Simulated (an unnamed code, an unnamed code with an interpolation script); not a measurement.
## G0W0 band structure of Bi2Te2PbS2 (R-3m)

Aim: the G0W0 bands of Bi2Te2PbS2 (R-3m) along the symmetry lines, with the gap off the mesh.

Main program and level: unnamed code; PBEsol, Wannier functions and G0W0, plane waves, PAW.

### Step 1. The starting structure

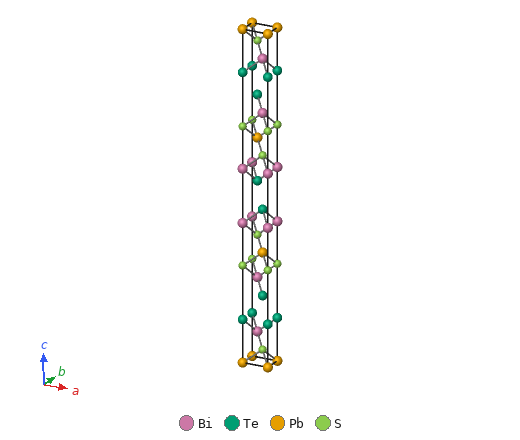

The cell as given, slightly off an axis (bismuth pink, tellurium teal, lead orange, sulfur green). This picture shows the conventional cell, with its axes. Bonds to atoms that aren't drawn are left out. Some periodic images of atoms are drawn too.

The cell and positions come from the Crystallography Open Database and are kept as given unless a step says otherwise. Spin-orbit coupling is left out unless a step names it.

### Step 2. PBEsol bands

The cheap functional maps the bands first; the places of the edges decide which points the dearer methods must see.

This step: DFT, PBEsol, plane waves, PAW; PAW set soft_1.

Contents of input.yaml:

```yaml
crystal:
  lattice:
    - [2.13505, 1.2326716922, 13.4709566667]
    - [-2.13505, 1.2326716922, 13.4709566667]
    - [0.0, -2.4653433845, 13.4709566667]
  atoms:
    - { symbol: Bi, position: [0.58139, 0.58139, 0.58139] }
    - { symbol: Bi, position: [0.41861, 0.41861, 0.41861] }
    - { symbol: Te, position: [0.87066, 0.87066, 0.87066] }
    - { symbol: Te, position: [0.12934, 0.12934, 0.12934] }
    - { symbol: Pb, position: [0.0, 0.0, 0.0] }
    - { symbol: S, position: [0.29134, 0.29134, 0.29134] }
    - { symbol: S, position: [0.70866, 0.70866, 0.70866] }
kpoints:
  mp_grid: { grid: [4, 4, 4] }
  band_path:
    path:
      - [[0.0, 0.0, 0.0], [0.5, 0.5, 0.5], [0.82775112, 0.17224888, 0.5]]
      - [[0.5, -0.17224888, 0.17224888], [0.5, 0.0, 0.0], [0.0, 0.0, 0.0], [0.33612444, -0.33612444, 0.0]]
      - [[0.66387556, 0.0, 0.33612444], [0.5, 0.0, 0.5], [0.0, 0.0, 0.0]]
    npoints: 10
hamiltonian:
  xc: pbesol
  pseudopotentials: { kind: paw, paw: { folder: soft_1 }, xc_functional: pbe }
scf:
  occupations: { method: fermi_dirac, width: 0.02 }
  n_extra_bands: 113
output:
  eigenvalues: true
  forces: true
  stress: true
  fatbands: true
  write_density: true
  write_potential: true
  elf: true
  volumetric_format: npy
```

Started as:

```console
> dft run input.yaml --threads 2 --pin off --max-ram 92160MiB --backend cuda --events-out ev --progress --plain --runs-dir out --devices 1 --max-vram 13GiB
```

Numbers of over 12 decimals in the logs are rounded to 6 here.

Output:

```text
basis.fft_grid_basis auto: the FFT boxes are laid along the combinations [[1, -1, 0], [0, 1, 0], [0, -1, 1]] of the cell's own vectors, 4.270, 13.695 and 4.270 Å long. The dense box has 30×96×30 points. Along the cell's own vectors, as sized, it would have 96×96×96, 10.24 times as many. Of the 12 symmetry operations that the crystal satisfies within crystal.symmetry.tolerance (time reversal apart; of a slab, those th [...]
scf.n_extra_bands = 113 over 44 filled bands (N_el = 88.0): the run solves 157 bands
GPUs: using 1 of 1 available (devices: 1).
Engine: dft, x86_64-unknown-linux-gnu
Pseudopotentials: kind: paw
Pseudopotential: Bi, paw, valence charge 15, recommended cutoff 420 eV (normal), soft_1/Bi.paw
Pseudopotential: Te, paw, valence charge 16, recommended cutoff 420 eV (normal), soft_1/Te.paw
Pseudopotential: Pb, paw, valence charge 14, recommended cutoff 420 eV (normal), soft_1/Pb.paw
Pseudopotential: S, paw, valence charge 6, recommended cutoff 420 eV (normal), soft_1/S.paw
Functional definition: PBEsol
  exchange = pbesol_x
  correlation = pbesol_c
device memory: the entry about to start is reckoned to put 4.6 GiB on a device that reports 49.3 GiB free (of which the cap on the GPU budget leaves the run 13.0 GiB)
GPU FFT provider: cuFFT
GPU libraries: cuBLAS 13.8.2, cuFFT 12.4.0, cuSOLVER 12.3.4
Crystal: 7 atoms, lattice volume = 212.718 Å³
Basis set: ecut = 420 eV, 4143 PW (Γ), FFT grids on a1−a2, a2, −a2+a3, exchange–correlation on 60×192×60 points (8 copies of the dense FFT grid, shifted against one another)
Bands: 157, of which v1, the nominal top of the filled ones, is band 44 counted from 1 (43 counted from 0)
Symmetry: 12 space group operations
Space group: R-3m (ITA 166), of the structure as read, at distance tolerance 6.0e-5 Å
k-points: 13 of 64
Non-local potential: Bi, projectors of the file, l = 0: 2, l = 1: 2, l = 2: 2, l = 3: 1
Non-local potential: Te, projectors of the file, l = 0: 2, l = 1: 2, l = 2: 2, l = 3: 1
Non-local potential: Pb, projectors of the file, l = 0: 2, l = 1: 2, l = 2: 2, l = 3: 1
Non-local potential: S, projectors of the file, l = 0: 2, l = 1: 2, l = 2: 1
PAW form: soft (Blöchl's): semilocal exchange-correlation on the pseudo side does not see the compensation charge
PAW frozen core: Bi, regenerated for the run's functional, and the local potential with it (the file was generated under x = pbe(κ = 0.804, μ = 0.219515), c = pbe(β = 0.066725))
PAW frozen core: Te, regenerated for the run's functional, and the local potential with it (the file was generated under x = pbe(κ = 0.804, μ = 0.219515), c = pbe(β = 0.066725))
PAW frozen core: Pb, regenerated for the run's functional, and the local potential with it (the file was generated under x = pbe(κ = 0.804, μ = 0.219515), c = pbe(β = 0.066725))
PAW frozen core: S, regenerated for the run's functional, and the local potential with it (the file was generated under x = pbe(κ = 0.804, μ = 0.219515), c = pbe(β = 0.066725))
PAW one-centre angular grid: Bi, 590 points (default); XC on 64 Gauss nodes
PAW one-centre angular grid: Te, 590 points (default); XC on 64 Gauss nodes
PAW one-centre angular grid: Pb, 590 points (default); XC on 64 Gauss nodes
PAW one-centre angular grid: S, 110 points (default); XC on 64 Gauss nodes
Initial density: superposition of atomic densities (chi_scale 0.1, normalization cell, long waves 71 % of neutral atoms (reshape's long-wave potential 1.71 eV rms, cloud 2.94 Å wide))
Initial wavefunctions: pseudopotential atomic-orbital guess
GPU buffer pool allocated for 86400 grid points (all kernels)
GPU transforms: local potential and band sums: pruned to the plane-wave sphere, on 30×96×30
Functional: x = pbesol(κ = 0.804, μ = 0.123457), c = pbesol(β = 0.046)
SCF iter   1: F=—  HF=-51823.408624 eV  |F-HF|=—  |Δ(HF+E_count)|=         —  Δρ=2.48e-2  dr2=1.66e1  ethr=3.10e-3  ⟨swp⟩=6.0  Hψ=10445  notcnv=0  defer=1194
preconditioner: auto → Resta (q_TF=auto, 2.355 Å⁻¹)  ε∞=1.5  [insulator: Δε(μ)=0.708 eV  Ē_g=25.579 eV  σ=0.020 eV  W_gap=1.00  n_scr=52 (ndim 8)  ℏωp=17.6 eV  f_vac=0.005  D(μ)=0.00/eV (n_scr^D=0)  ε∞_Penn≈1.5]
SCF iter   2: F=—  HF=-51821.745257 eV  |F-HF|=—  |Δ(HF+E_count)|=    1.66e0  Δρ=1.33e-2  dr2=5.47e-1  ethr=3.10e-3  ⟨swp⟩=1.8  Hψ=2393  notcnv=0  defer=1311
SCF iter   3: F=—  HF=-51821.633121 eV  |F-HF|=—  |Δ(HF+E_count)|=   1.12e-1  Δρ=6.61e-3  dr2=3.18e-1  ethr=6.22e-4  ⟨swp⟩=2.0  Hψ=2447  notcnv=0  defer=1373
SCF iter   4: F=—  HF=-51821.602668 eV  |F-HF|=—  |Δ(HF+E_count)|=   3.05e-2  Δρ=1.36e-3  dr2=5.83e-3  ethr=3.61e-4  ⟨swp⟩=2.0  Hψ=781  notcnv=0  defer=1373
SCF iter   5: F=—  HF=-51821.602628 eV  |F-HF|=—  |Δ(HF+E_count)|=   3.96e-5  Δρ=4.97e-4  dr2=8.65e-4  ethr=6.63e-6  ⟨swp⟩=2.1  Hψ=2422  notcnv=0  defer=1370
SCF iter   6: F=—  HF=-51821.602847 eV  |F-HF|=—  |Δ(HF+E_count)|=   2.19e-4  Δρ=1.55e-4  dr2=7.31e-5  ethr=9.83e-7  ⟨swp⟩=2.3  Hψ=1019  notcnv=0  defer=1370
SCF iter   7: F=—  HF=-51821.602977 eV  |F-HF|=—  |Δ(HF+E_count)|=   1.29e-4  Δρ=3.12e-5  dr2=2.73e-6  ethr=8.31e-8  ⟨swp⟩=2.0  Hψ=988  notcnv=0  defer=1370
SCF iter   8: F=—  HF=-51821.602977 eV  |F-HF|=—  |Δ(HF+E_count)|=   1.74e-8  Δρ=8.21e-6  dr2=2.09e-7  ethr=3.10e-9  ⟨swp⟩=2.0  Hψ=873  notcnv=0  defer=1370
SCF iter   9: F=-51821.602977 eV  HF=-51821.602977 eV  |F-HF|=1.26e-8  |Δ(HF+E_count)|=   1.46e-8  Δρ=1.81e-6  dr2=1.73e-8  ethr=1.14e-10  ⟨swp⟩=25.5  Hψ=27049  notcnv=0
SCF 1 converged in 9 iterations: F = -51821.602977 eV  dr2 = 1.73e-8
[...]
device memory: the entry about to start is reckoned to put 3.8 GiB on a device that reports 43.3 GiB free (of which the cap on the GPU budget leaves the run 13.0 GiB)
NSCF: frozen V_eff on 73 k-points
SCF converged after 9 iterations
Free energy (F): -51821.602977 eV
Harris-Foulkes:  -51821.602977 eV  (|F-HF|=1.26e-8)
Internal energy: -51821.602964 eV  (E = F + TS)
E sigma→0 (E₀):  -51821.602970 eV
Entropy (-TS):   -0.000013 eV (-0.002 meV/atom)
Fermi energy:    8.385987 eV
--- Per-component energies (eV) ---
  E_band       = -831.715691
  E_kinetic    = 1347.887982
  E_local      = -7601.381366  (includes V_loc(G=0)·N_el)
  E_nonlocal   = 1334.388198
  E_hartree    = 3259.285039
  E_xc         = -924.811999
  E_vxc        = -769.165757  (∫ρ·V_xc dr)
  E_paw        = -41626.163167  (= ΣΔE_a)
  E_vpaw       = -1662.013253  (= ΣTr[D̂ρ^β])
  E_aug_tail   = 0.000571  (compensation charges beyond the density's cutoff)
  E_ewald      = -7611.923501
  E_core_change = 1.115280  (= ΣΔE_core)
  E_smearing   = -0.000013  (= −TS)
  E_closure    = 0.000000  (closes the sum)
  Σ components = -51821.602977   (vs F -51821.602977, Δ=0.00e0)
--- Forces (eV/Å), atoms counted from 1 ---
  atom   1  Bi     0.00000000     0.00000000    -0.04597380
  atom   2  Bi     0.00000000    -0.00000000     0.04597380
  atom   3  Te     0.00000000    -0.00000000     0.13278595
  atom   4  Te     0.00000000     0.00000000    -0.13278595
  atom   5  Pb     0.00000000     0.00000000     0.00000000
  atom   6  S      0.00000000    -0.00000000     0.05832121
  atom   7  S      0.00000000     0.00000000    -0.05832121
  max |Σ_I F_I| component: 0.00e0 eV/Å
--- Stress (GPa, compression-positive) ---
       -1.685305       0.000000       0.000000
        0.000000      -1.685305       0.000000
        0.000000       0.000000      -1.766766
  P = ⅓ Tr σ = -1.7125 GPa (-17.125 kbar)
--- Band table (eV; the first three rows and the last of 13) ---
  k-point 0: bands = [... 40 lower, 7.3716, 7.3960, 7.3960, 7.7951, 9.0284, 9.5022, 9.8249, 9.8249, ... 109 higher]
  k-point 1: bands = [... 40 lower, 6.9141, 7.1145, 7.3962, 7.7016, 9.5207, 9.8625, 10.2429, 10.7562, ... 109 higher]
  k-point 2: bands = [... 40 lower, 6.7182, 6.7981, 6.8288, 7.4387, 9.5386, 10.0627, 10.2710, 10.5696, ... 109 higher]
  k-point 12: bands = [... 40 lower, 7.2235, 7.4578, 7.4578, 8.2541, 8.5179, 9.6097, 9.6097, 9.7560, ... 109 higher]
```

The job ended after 27 s (1 × NVIDIA H100 80GB HBM3 (shared by 6 runs) with 2 threads of AMD EPYC 7R13 (Zen 3), shared host; peak memory 1.2 GiB).

Reading the cycles: dr2 is the Hartree energy of the density residual (eV), the measure of convergence; HF is the Harris–Foulkes estimate of the energy, which meets the free energy F at convergence.

This step gave:

```yaml
pressure: -1.712 GPa
filled_bands: 44
gap: 0.2638 eV
valence_top_at: T
conduction_bottom_at: T
least_direct_gap: 0.2638 eV
```

The gap is direct, at (0.500, 0.500, 0.500).

Electronic bands along the path, in eV, zero at the top of the highest nominally filled band:

```tsv
point	band 41	band 42	band 43	band 44	band 45	band 46	band 47	band 48
Γ	-0.88	-0.86	-0.86	-0.46	0.77	1.25	1.57	1.57
T	-1.03	-0.80	-0.80	0.00	0.26	1.36	1.36	1.50
H2	-1.96	-1.30	-0.99	-0.71	1.71	1.80	2.50	3.05
jump to H0	-1.96	-1.30	-0.99	-0.71	1.71	1.80	2.50	3.05
L	-1.54	-1.46	-1.43	-0.82	1.28	1.81	2.02	2.32
Γ	-0.88	-0.86	-0.86	-0.46	0.77	1.25	1.57	1.57
S0	-1.80	-1.45	-0.92	-0.75	1.74	1.77	2.70	2.78
jump to S2	-1.80	-1.45	-0.92	-0.75	1.74	1.77	2.70	2.78
F	-1.91	-1.66	-1.14	-0.56	0.84	1.84	2.34	2.64
Γ	-0.88	-0.86	-0.86	-0.46	0.77	1.25	1.57	1.57
```

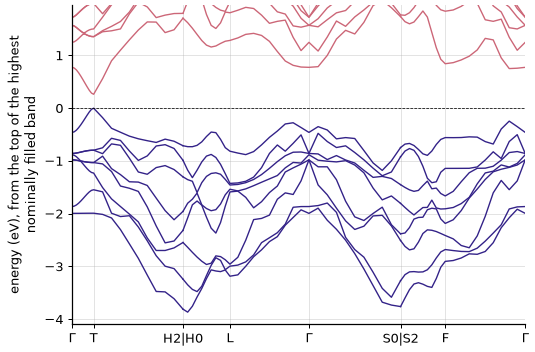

Electronic bands along the path; lines of filled and empty bands in two colours.

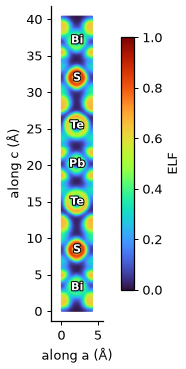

ELF in the ac plane of the conventional cell at fractional y = 0.000, with atoms of Bi and Te and Pb and S within 0.2 Å of it. It is the smooth field of the valence electrons, not physical close to the nuclei. The map starts off the cell's origin, so that atoms lie inside it.

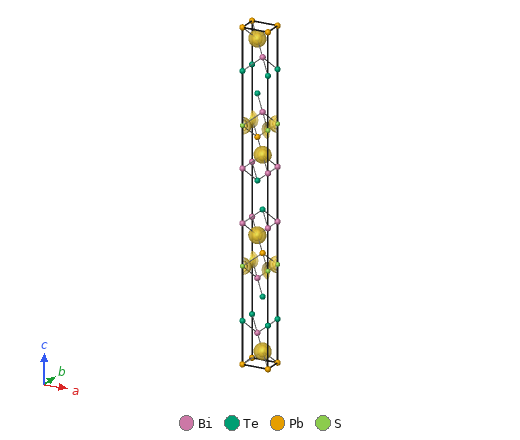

Surface of ELF = 0.78. Bonds to atoms that aren't drawn are left out.

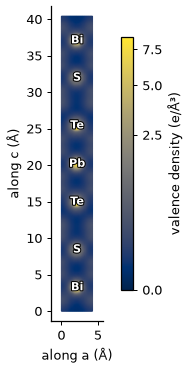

Valence density in the ac plane of the conventional cell at fractional y = 0.000, with atoms of Bi and Te and Pb and S within 0.2 Å of it. It is the smooth field of the valence electrons, not physical close to the nuclei. The map starts off the cell's origin, so that atoms lie inside it. The colour scale is stretched toward low values.

### Step 3. Wannier functions (Bi:6p Pb:6p S:3p Te:5p) on 8×8×8

Localised functions give a small Hamiltonian that interpolates between mesh points at no cost.

This step: maximally localised Wannier functions, PBEsol, plane waves, PAW; PAW set soft_1.

input.yaml, the sections that differ from step 2:

```yaml
kpoints:
  mp_grid: { grid: [4, 4, 4] }
scf:
  occupations: { method: fixed }
  n_extra_bands: 113
output:
  wannier:
    kmesh: [8, 8, 8]
    projections:
      - { species: Bi, l: p, shell: 6 }
      - { species: Pb, l: p, shell: 6 }
      - { species: S, l: p, shell: 3 }
      - { species: Te, l: p, shell: 5 }
    minimise: true
    write_hr: true
    seedname: w
    conv_tol: 1.0e-06
    max_iter: 20000
    stability_check: false
    disentanglement:
      window: [2.99, 14.52]
      frozen_window: [2.99, 11.52]
      conv_tol: 1.0e-08
# crystal, hamiltonian: as in step 2
```

Output:

```text
[...]
GPUs: using 1 of 1 available (devices: 1).
[...]
GPU FFT provider: cuFFT
GPU libraries: cuBLAS 13.8.2, cuFFT 12.4.0, cuSOLVER 12.3.4
Crystal: 7 atoms, lattice volume = 212.718 Å³
Basis set: ecut = 420 eV, 4143 PW (Γ), FFT grids on a1−a3, a2−a3, a3
Bands: 157, of which v1, the nominal top of the filled ones, is band 44 counted from 1 (43 counted from 0)
Symmetry: 12 space group operations
[...]
k-points: 13 of 64
[...]
GPU buffer pool allocated for 86400 grid points (all kernels)
[...]
SCF iter   1: F=—  HF=-51823.408771 eV  |F-HF|=—  |Δ(HF+E_count)|=         —  Δρ=2.48e-2  dr2=1.66e1  ethr=3.10e-3  ⟨swp⟩=5.0  Hψ=7020  notcnv=0  defer=1428
[...]
SCF iter  11: F=-51821.603013 eV  HF=-51821.603013 eV  |F-HF|=6.15e-8  |Δ(HF+E_count)|=   8.06e-8  Δρ=3.31e-6  dr2=8.11e-8  ethr=1.14e-10  ⟨swp⟩=16.8  Hψ=22604  notcnv=0
SCF 1 converged in 11 iterations: F = -51821.603013 eV  dr2 = 8.11e-8
[...]
NSCF: frozen V_eff on 13 k-points
the band table was solved once the SCF had ended and its energy, with any forces and stress, was formed, with the checks that follow a solve (8044 applications of the Hamiltonian). They found nothing against the state; the energy, forces and stress were not computed again (output.eigenvalues in the input reference)
[...]
the Wannier pass solved 68 of the 512 points of its mesh, and has the states at the others by symmetry: states obtained by the crystal's operations at points that were solved too leave a residual of 5.85e-13 eV (read by the count's bands and the next), within 8.33e-6 eV
SCF converged after 11 iterations
Free energy (F): -51821.603013 eV
[...]
Internal energy: -51821.603013 eV  (E = F + TS)
E sigma→0 (E₀):  -51821.603013 eV
Fermi energy:    8.254125 eV
[...]
--- Band table (eV; the first three rows and the last of 13) ---
  k-point 0: bands = [... 40 lower, 7.3716, 7.3961, 7.3961, 7.7951, 9.0284, 9.5022, 9.8249, 9.8249, ... 109 higher]
  k-point 1: bands = [... 40 lower, 6.9142, 7.1145, 7.3962, 7.7016, 9.5207, 9.8625, 10.2429, 10.7562, ... 109 higher]
  k-point 2: bands = [... 40 lower, 6.7182, 6.7981, 6.8288, 7.4387, 9.5386, 10.0627, 10.2710, 10.5696, ... 109 higher]
  k-point 12: bands = [... 40 lower, 7.2235, 7.4579, 7.4579, 8.2541, 8.5179, 9.6097, 9.6097, 9.7561, ... 109 higher]
Wannier search: line search 1 of at most 20000: gauge-dependent spread (as the search counts it) 2.0273835 Å², largest recent change 7.4e-2 Å² against conv_tol 1.0e-6 Å², 0 stops escaped
[...]
WARN: <dir> 1410 periodic images of 1324 elements of H(R) lie 4.88e-4 to 1.95e-3 Å beyond their element's nearest image, near the 9.77e-4 Å window within which an element is shared among its images; whether they share it moves the interpolated H(k) by 3.3e-3 eV (Frobenius norm, root mean square over the Brillouin zone); at the model's own mesh points H(k) does not change
```

The job ended after 2.2 min (1 × NVIDIA H100 80GB HBM3 (shared by 6 runs) with 2 threads; peak memory 2.6 GiB; 2.7 min of CPU time).

Numbers from this step:

| Quantity | Value |
| --- | --- |
| gauge-invariant spread | 62.87 Å² |
| diagonal spread | 0.1086 Å² |
| off-diagonal spread | 1.510 Å² |
| total spread | 64.49 Å² |
| least projectability | 0.4841 |
| localisation steps | 6068 |
| disentanglement steps | 145 |
| r.m.s. interpolation error | 0.002614 eV |
| r.m.s. error near the gap | 0.003167 eV |

Near the gap the model misses directly solved bands by 3.2 meV r.m.s. and by 25 meV at most in the window tested. This tests the starting bands, not the corrections carried with them.

Wannier functions, by row:

```tsv
function	x (Å)	y (Å)	z (Å)	spread (Å²)	nearest atom	distance (Å)
1	0	-0.001	23.49	3.694	Bi1	0.005
2	0	-0.024	23.43	3.641	Bi1	0.068
3	0	0.025	23.43	3.641	Bi1	0.068
4	0	0.001	16.92	3.694	Bi2	0.005
5	0	0.024	16.98	3.641	Bi2	0.068
6	0	-0.025	16.98	3.641	Bi2	0.068
7	0	0	0	4.102	Pb5	0
8	0	0	0	4.116	Pb5	0
9	0	0	0	4.117	Pb5	0
10	0	0.002	11.79	2.141	S6	0.016
11	0	0.006	11.78	2.147	S6	0.006
12	0	-0.008	11.78	2.147	S6	0.008
13	0	-0.002	28.62	2.141	S7	0.016
14	0	-0.006	28.64	2.147	S7	0.006
15	0	0.008	28.64	2.147	S7	0.008
16	0	-0.087	35.13	3.009	Te3	0.101
17	0	-0.066	35.15	2.798	Te3	0.074
18	0	0.154	35.15	2.86	Te3	0.159
19	0	0.087	5.279	3.009	Te4	0.101
20	0	0.066	5.26	2.798	Te4	0.074
21	0	-0.154	5.267	2.86	Te4	0.159
```

Frozen up to 3.26 eV; above it the model need not follow the bands. The electronic bands at the labelled points (eV, zero at the valence-band top):

```tsv
point	band 41	band 42	band 43	band 44	band 45	band 46	band 47	band 48
Γ	-0.88	-0.86	-0.86	-0.46	0.77	1.25	1.57	1.57
T	-1.03	-0.80	-0.80	0.00	0.26	1.36	1.36	1.50
H2	-1.96	-1.30	-0.99	-0.72	1.72	1.80	2.51	3.06
jump to H0	-1.96	-1.30	-0.99	-0.71	1.71	1.80	2.51	3.06
L	-1.54	-1.46	-1.43	-0.82	1.28	1.81	2.02	2.32
Γ	-0.88	-0.86	-0.86	-0.46	0.77	1.25	1.57	1.57
S0	-1.80	-1.45	-0.92	-0.75	1.75	1.77	2.71	2.80
jump to S2	-1.81	-1.45	-0.92	-0.75	1.74	1.78	2.71	2.79
F	-1.91	-1.66	-1.14	-0.56	0.84	1.84	2.34	2.64
Γ	-0.88	-0.86	-0.86	-0.46	0.77	1.25	1.57	1.57
```

The same for Kohn-Sham, solved directly:

(Unchanged from step 2.)

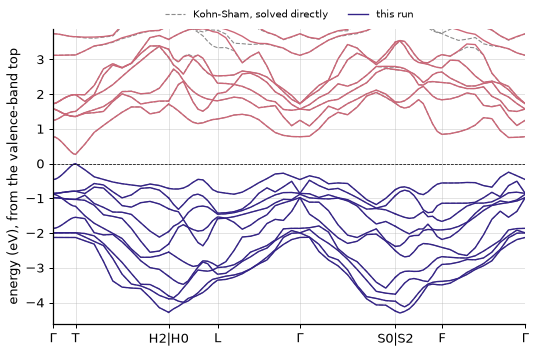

Electronic bands along the path; lines of filled and empty bands in two colours; dashed: Kohn-Sham, solved directly.

[end of part 1 of 2]

[Paths, hosts, dates, memory and timing lines, banners, echoed tables and standing remarks are left out of the program output.]

[Logs are printed without paths, hosts, clocks, repeated set-up lines and the standing remarks that a program may print on its own settings, such as how far it seeks lower states.]

[Runs of the session that timed out or met a known fault of the program may be left out.]

[Hosts, paths, dates, database ids (printed as entryN), source tags and the programs' standing remarks are cut or masked in the printed files.]
